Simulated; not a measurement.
# Field-gradient calculation of CaNi2 (part 1 of 2)

- system: CaNi2 (Fd-3m, 6 atoms in the cell)
- method: DFT r2SCAN, scalar-relativistic, plane waves, PAW, spin-polarised

The structure derives from a Materials Project entry. Figures and captions count atoms from 1; the log counts them from 0 in places.

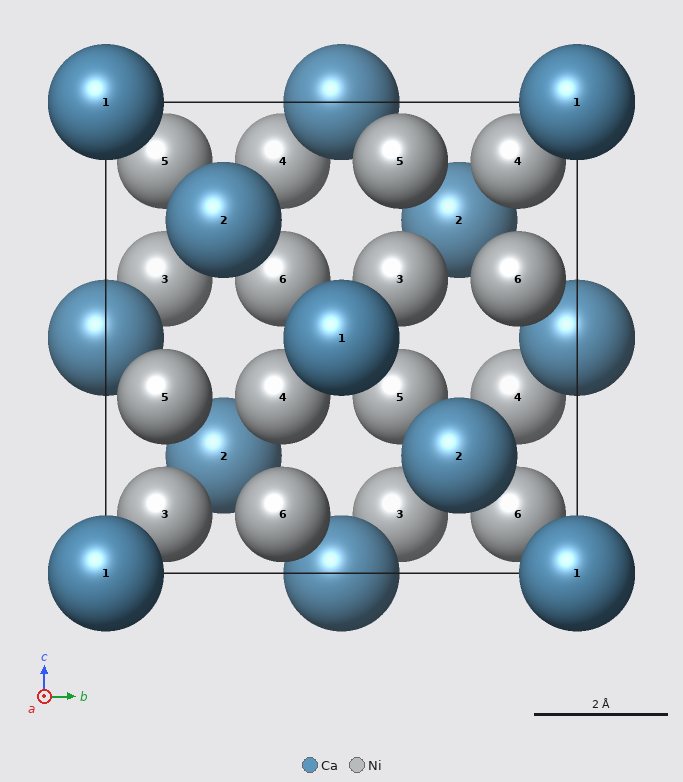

The input geometry (spheres-only view of the cell 4 times as large as that of the calculation, set on its symmetry axes, along the a axis; atoms are numbered from 1 in the order of the input).

Input file
```yaml
crystal:
  lattice:
    - [0.0, 3.5626648874, 3.5626648874]
    - [3.5626648874, 0.0, 3.5626648874]
    - [3.5626648874, 3.5626648874, 0.0]
  atoms:
    - { symbol: Ca, position: [0.0, 0.0, 0.0] }
    - { symbol: Ca, position: [0.25, 0.25, 0.25] }
    - { symbol: Ni, position: [0.625, 0.625, 0.625], spin: 0.3 }
    - { symbol: Ni, position: [0.125, 0.625, 0.625], spin: 0.3 }
    - { symbol: Ni, position: [0.625, 0.125, 0.625], spin: 0.3 }
    - { symbol: Ni, position: [0.625, 0.625, 0.125], spin: 0.3 }
basis:
  ecutwfc: 500
  ecutrho_ratio: 4
kpoints:
  mp_grid: { grid: [10, 10, 10] }
hamiltonian:
  xc: r2scan
scf:
  occupations: { method: gaussian, width: 0.05 }
output:
  forces: true
  stress: true
  eigenvalues: true
  populations: true
  efg:
    contact_densities: true
    quadrupole_moments_barn: { Ca: -0.0408, Ni: 0.162 }
magnetization:
  spin_polarized: true
```

Machine: 4 threads of Arm Neoverse V1, 24 GiB of memory available, shared host.

Command:
```bash
dft run input.yaml --threads 4 --pin off --max-ram 10240MiB --backend cpu --events-out ev --progress --plain --runs-dir out
```

The program's output
```
Engine: dft, aarch64-unknown-linux-gnu
Pseudopotentials: kind: paw
Pseudopotential: Ca, paw, valence charge 10, recommended cutoff 500 eV (meta_gga), Ca.paw
Pseudopotential: Ni, paw, valence charge 18, recommended cutoff 500 eV (meta_gga), Ni.paw
Functional definition: r2SCAN
  parameter k0 = 0.174
  parameter k1 = 0.065
  parameter a1 = 4.9479
  exchange = r2scan_x(k0 = k0, k1 = k1, a1 = a1)
  correlation = r2scan_c
Crystal: 6 atoms, lattice volume = 90.439 Å³
Basis set: ecut = 500 eV, 2277 PW (Γ), exchange–correlation on 160×160×160 points (64 copies of the dense FFT grid, shifted against one another)
Bands: 56, of which v1, the nominal top of the filled ones, is band 46 counted from 1 (45 counted from 0)
Symmetry: 48 space group operations
Space group: Fd-3m (ITA 227), of the structure as read, at distance tolerance 4.5e-5 Å
Magnetic group: BNS 227.128 (UNI 1630), of the structure as read, at distance tolerance 4.5e-5 Å
k-points: 47 of 1000
Non-local potential: Ca, projectors of the file, l = 0: 3, l = 1: 2, l = 2: 2
Non-local potential: Ni, projectors of the file, l = 0: 3, l = 1: 2, l = 2: 3, l = 3: 1
PAW form: soft (Blöchl's): semilocal exchange-correlation on the pseudo side does not see the compensation charge
PAW frozen core: Ca, regenerated for the run's functional (the file was generated under x = pbe(κ = 0.804, μ = 0.2195149727645171), c = pbe(β = 0.06672455060314922))
PAW frozen core: Ni, regenerated for the run's functional (the file was generated under x = pbe(κ = 0.804, μ = 0.2195149727645171), c = pbe(β = 0.06672455060314922))
PAW one-centre angular grid: Ca, 302 points (default); XC on 160 Gauss nodes
PAW one-centre angular grid: Ni, 590 points (default); XC on 160 Gauss nodes
Initial density: superposition of atomic densities (chi_scale 0.1, normalization cell, long waves kept (reshape's long-wave potential 0.00 eV rms))
Starting moments: Σ|m| = 1.2 μB on 4 of 6 sites
Initial wavefunctions: pseudopotential atomic-orbital guess
Functional: x = r2scan, c = r2scan; τ floored in thin density (d = 2e-4 eV/Å³)
SCF iter   1: F=—  HF=-27026.000366 eV  |F-HF|=—  |Δ(HF+E_count)|=         —  Δρ=9.23e-2 (↑7.37e-2 ↓9.23e-2)  dr2=1.95e1  dr2_τ=4.46e-2  dr2_m=8.85e-2  M=1.279 μB ∫|m|=1.519 μB  β_m=1.00  ethr=3.10e-3  ⟨swp⟩=7.8  Hψ=22586  notcnv=0  defer=17
Mixer restart at iter 1: flushing history
preconditioner: auto → Kerker (q_TF=auto, 2.736 Å⁻¹)  [metal: Δε(μ)=0.005 eV  Ē_g=8.996 eV  σ=0.050 eV  W_gap=0.05  n_scr=26 (ndim 8)  ℏωp=29.2 eV  f_vac=0.000  D(μ)=6.32/eV (n_scr^D=64)]
spin=Collinear: Kerker preconditioning applied to the charge; magnetization (m = ρ↑ − ρ↓) channel mixes plain (no charge-response kernel on spin).
SCF iter   2: F=—  HF=-27019.838869 eV  |F-HF|=—  |Δ(HF+E_count)|=    6.16e0  Δρ=2.34e-2 (↑2.34e-2 ↓2.11e-2)  dr2=6.49e-1  dr2_τ=2.55e-2  dr2_m=6.41e-3  M=1.249 μB ∫|m|=1.580 μB  β_m=1.00  ethr=3.10e-3  ⟨swp⟩=3.0  Hψ=11577  notcnv=0  defer=222  κ⁻¹=1.0e0(r=1)
SCF iter   3: F=—  HF=-27021.603864 eV  |F-HF|=—  |Δ(HF+E_count)|=    1.76e0  Δρ=1.50e-2 (↑1.50e-2 ↓1.39e-2)  dr2=2.88e-1  dr2_τ=3.07e-3  dr2_m=1.63e-3  M=1.243 μB ∫|m|=1.628 μB  β_m=1.00  ethr=7.06e-4  ⟨swp⟩=2.7  Hψ=8942  notcnv=0  defer=226  κ⁻¹=4.3e-3(r=2)
SCF iter   4: F=—  HF=-27023.629258 eV  |F-HF|=—  |Δ(HF+E_count)|=         —  Δρ=1.62e-2 (↑1.62e-2 ↓1.34e-2)  dr2=5.75e-1  dr2_τ=1.32e-3  dr2_m=2.35e-3  M=1.251 μB ∫|m|=1.742 μB  β_m=1.00  ethr=3.13e-4  ⟨swp⟩=3.0  Hψ=11312  notcnv=0  defer=226
Mixer restart at iter 4: flushing history
SCF iter   5: F=—  HF=-27024.329727 eV  |F-HF|=—  |Δ(HF+E_count)|=   7.00e-1  Δρ=1.25e-2 (↑1.01e-2 ↓1.25e-2)  dr2=4.45e-1  dr2_τ=1.70e-3  dr2_m=1.58e-3  M=1.188 μB ∫|m|=1.702 μB  β_m=1.00  ethr=3.13e-4  ⟨swp⟩=2.7  Hψ=8161  notcnv=0  defer=229  κ⁻¹=1.0e0(r=1)
SCF iter   6: F=—  HF=-27025.198615 eV  |F-HF|=—  |Δ(HF+E_count)|=   8.69e-1  Δρ=9.25e-3 (↑5.80e-3 ↓9.25e-3)  dr2=3.50e-1  dr2_τ=4.29e-4  dr2_m=3.82e-3  M=1.011 μB ∫|m|=1.549 μB  β_m=1.00  ethr=3.13e-4  ⟨swp⟩=3.0  Hψ=10484  notcnv=0  defer=237  κ⁻¹=6.3e-2(r=2)
SCF iter   7: F=—  HF=-27025.243209 eV  |F-HF|=—  |Δ(HF+E_count)|=   4.46e-2  Δρ=5.55e-3 (↑4.47e-3 ↓5.55e-3)  dr2=2.03e-1  dr2_τ=2.54e-4  dr2_m=1.53e-3  M=0.896 μB ∫|m|=1.436 μB  β_m=1.00  ethr=3.13e-4  ⟨swp⟩=2.9  Hψ=8359  notcnv=0  defer=234  κ⁻¹=4.1e-2(r=3)
SCF iter   8: F=—  HF=-27025.060823 eV  |F-HF|=—  |Δ(HF+E_count)|=   1.82e-1  Δρ=4.42e-3 (↑4.42e-3 ↓4.05e-3)  dr2=6.58e-2  dr2_τ=1.81e-4  dr2_m=2.34e-4  M=1.024 μB ∫|m|=1.486 μB  β_m=1.00  ethr=2.20e-4  ⟨swp⟩=2.9  Hψ=10905  notcnv=0  defer=234  κ⁻¹=7.0e-3(r=4)
SCF iter   9: F=—  HF=-27025.238018 eV  |F-HF|=—  |Δ(HF+E_count)|=   1.77e-1  Δρ=3.58e-3 (↑3.58e-3 ↓2.21e-3)  dr2=1.94e-2  dr2_τ=5.07e-5  dr2_m=5.15e-4  M=0.898 μB ∫|m|=1.328 μB  β_m=1.00  ethr=7.15e-5  ⟨swp⟩=3.0  Hψ=9061  notcnv=0  defer=231  κ⁻¹=9.1e-4(r=5)
SCF iter  10: F=—  HF=-27025.234479 eV  |F-HF|=—  |Δ(HF+E_count)|=   3.54e-3  Δρ=1.12e-3 (↑9.80e-4 ↓1.12e-3)  dr2=3.06e-3  dr2_τ=1.98e-5  dr2_m=9.90e-6  M=0.907 μB ∫|m|=1.337 μB  β_m=1.00  ethr=2.10e-5  ⟨swp⟩=1.7  Hψ=7048  notcnv=0  defer=231  κ⁻¹=8.2e-4(r=6)
SCF iter  11: F=—  HF=-27025.235680 eV  |F-HF|=—  |Δ(HF+E_count)|=   1.20e-3  Δρ=5.06e-4 (↑4.78e-4 ↓5.06e-4)  dr2=4.31e-4  dr2_τ=3.55e-6  dr2_m=4.59e-5  M=0.875 μB ∫|m|=1.314 μB  β_m=1.00  ethr=3.33e-6  ⟨swp⟩=2.3  Hψ=9854  notcnv=0  defer=231  κ⁻¹=1.2e-4(r=7)
SCF iter  12: F=—  HF=-27025.236925 eV  |F-HF|=—  |Δ(HF+E_count)|=   1.25e-3  Δρ=7.00e-4 (↑7.00e-4 ↓3.46e-4)  dr2=4.01e-4  dr2_τ=1.93e-6  dr2_m=4.72e-5  M=0.869 μB ∫|m|=1.323 μB  β_m=1.00  ethr=4.69e-7  ⟨swp⟩=2.0  Hψ=9584  notcnv=0  defer=231  κ⁻¹=5.6e-5(r=8)
SCF iter  13: F=—  HF=-27025.236980 eV  |F-HF|=—  |Δ(HF+E_count)|=   5.50e-5  Δρ=3.63e-4 (↑3.63e-4 ↓1.22e-4)  dr2=9.61e-5  dr2_τ=5.25e-7  dr2_m=2.10e-5  M=0.872 μB ∫|m|=1.325 μB  β_m=1.00  ethr=4.36e-7  ⟨swp⟩=2.2  Hψ=8493  notcnv=0  defer=231  κ⁻¹=3.7e-5(r=8)
SCF iter  14: F=—  HF=-27025.236974 eV  |F-HF|=—  |Δ(HF+E_count)|=   5.69e-6  Δρ=8.71e-5 (↑6.52e-5 ↓8.71e-5)  dr2=6.47e-6  dr2_τ=1.36e-7  dr2_m=2.30e-6  M=0.876 μB ∫|m|=1.325 μB  β_m=1.00  ethr=1.04e-7  ⟨swp⟩=2.1  Hψ=6608  notcnv=0  defer=231  κ⁻¹=3.4e-6(r=8)
SCF iter  15: F=—  HF=-27025.237027 eV  |F-HF|=—  |Δ(HF+E_count)|=   5.25e-5  Δρ=8.11e-5 (↑7.96e-5 ↓8.11e-5)  dr2=1.82e-5  dr2_τ=5.20e-8  dr2_m=4.56e-8  M=0.883 μB ∫|m|=1.330 μB  β_m=1.00  ethr=7.03e-9  ⟨swp⟩=2.0  Hψ=9599  notcnv=0  defer=231  κ⁻¹=1.2e-6(r=8)
SCF iter  16: F=—  HF=-27025.237028 eV  |F-HF|=—  |Δ(HF+E_count)|=   6.90e-7  Δρ=1.12e-4 (↑4.92e-5 ↓1.12e-4)  dr2=1.60e-5  dr2_τ=2.05e-8  dr2_m=8.46e-7  M=0.884 μB ∫|m|=1.331 μB  β_m=1.00  ethr=7.03e-9  ⟨swp⟩=2.0  Hψ=7330  notcnv=0  defer=231  κ⁻¹=1.1e-6(r=8)
SCF iter  17: F=—  HF=-27025.237029 eV  |F-HF|=—  |Δ(HF+E_count)|=   1.25e-6  Δρ=3.11e-5 (↑1.96e-5 ↓3.11e-5)  dr2=2.05e-7  dr2_τ=5.81e-9  dr2_m=4.44e-7  M=0.885 μB ∫|m|=1.334 μB  β_m=1.00  ethr=7.03e-9  ⟨swp⟩=2.0  Hψ=7218  notcnv=0  defer=231  κ⁻¹=3.4e-6(r=8)
SCF iter  18: F=—  HF=-27025.237030 eV  |F-HF|=—  |Δ(HF+E_count)|=   9.75e-7  Δρ=3.58e-5 (↑2.58e-5 ↓3.58e-5)  dr2=2.52e-6  dr2_τ=4.92e-9  dr2_m=2.22e-8  M=0.886 μB ∫|m|=1.336 μB  β_m=1.00  ethr=2.23e-10  ⟨swp⟩=2.0  Hψ=9594  notcnv=0  defer=231  κ⁻¹=7.5e-6(r=8)
SCF iter  19: F=—  HF=-27025.237030 eV  |F-HF|=—  |Δ(HF+E_count)|=   6.65e-7  Δρ=1.35e-5 (↑4.33e-6 ↓1.35e-5)  dr2=9.73e-8  dr2_τ=4.98e-10  dr2_m=4.34e-8  M=0.886 μB ∫|m|=1.336 μB  β_m=1.00  ethr=2.23e-10  ⟨swp⟩=2.0  Hψ=9596  notcnv=0  defer=231  κ⁻¹=1.4e-5(r=8)
SCF iter  20: F=—  HF=-27025.237031 eV  |F-HF|=—  |Δ(HF+E_count)|=   2.85e-7  Δρ=7.55e-6 (↑4.28e-6 ↓7.55e-6)  dr2=1.48e-8  dr2_τ=2.13e-10  dr2_m=2.24e-8  M=0.886 μB ∫|m|=1.336 μB  β_m=1.00  ethr=1.06e-10  ⟨swp⟩=2.0  Hψ=9364  notcnv=0  defer=231  κ⁻¹=1.6e-6(r=8)
SCF iter  21: F=—  HF=-27025.237031 eV  |F-HF|=—  |Δ(HF+E_count)|=   2.33e-7  Δρ=4.42e-6 (↑4.42e-6 ↓1.51e-6)  dr2=1.15e-8  dr2_τ=7.09e-11  dr2_m=3.92e-9  M=0.887 μB ∫|m|=1.337 μB  β_m=1.00  ethr=1.61e-11  ⟨swp⟩=2.0  Hψ=9598  notcnv=0  defer=231  κ⁻¹=2.4e-7(r=8)
SCF iter  22: F=—  HF=-27025.237031 eV  |F-HF|=—  |Δ(HF+E_count)|=   4.28e-8  Δρ=6.95e-6 (↑1.35e-6 ↓6.95e-6)  dr2=4.16e-8  dr2_τ=8.63e-11  dr2_m=7.91e-9  M=0.887 μB ∫|m|=1.338 μB  β_m=1.00  ethr=1.25e-11  ⟨swp⟩=2.0  Hψ=9583  notcnv=0  defer=231  κ⁻¹=2.3e-7(r=8)
SCF iter  23: F=—  HF=-27025.237031 eV  |F-HF|=—  |Δ(HF+E_count)|=   4.52e-8  Δρ=1.91e-6 (↑5.70e-7 ↓1.91e-6)  dr2=1.97e-9  dr2_τ=6.06e-12  dr2_m=9.32e-10  M=0.887 μB ∫|m|=1.338 μB  β_m=1.00  ethr=1.25e-11  ⟨swp⟩=2.0  Hψ=8266  notcnv=0  defer=231  κ⁻¹=1.9e-7(r=8)
SCF iter  24: F=-27025.237031 eV  HF=-27025.237031 eV  |F-HF|=3.68e-9  |Δ(HF+E_count)|=   1.34e-8  Δρ=1.44e-6 (↑1.44e-6 ↓1.17e-6)  dr2=4.79e-9  dr2_τ=8.72e-12  dr2_m=2.02e-11  M=0.887 μB ∫|m|=1.338 μB  ethr=2.14e-12  ⟨swp⟩=7.7  Hψ=21910  notcnv=0
SCF 1 converged in 24 iterations: F = -27025.237031 eV  dr2 = 4.79e-9
  greatest PAW one-centre occupation: 1.001 electrons in one spin orbital (limit 2), on the Ni atom at site 2 (counted from 0), in its partial waves of l = 1
```

Cost: the r2SCAN single point behind this (6 atoms in its input) needed 46 s on 4 threads of Arm Neoverse V1. The machine was shared with other jobs. The program was a development build.
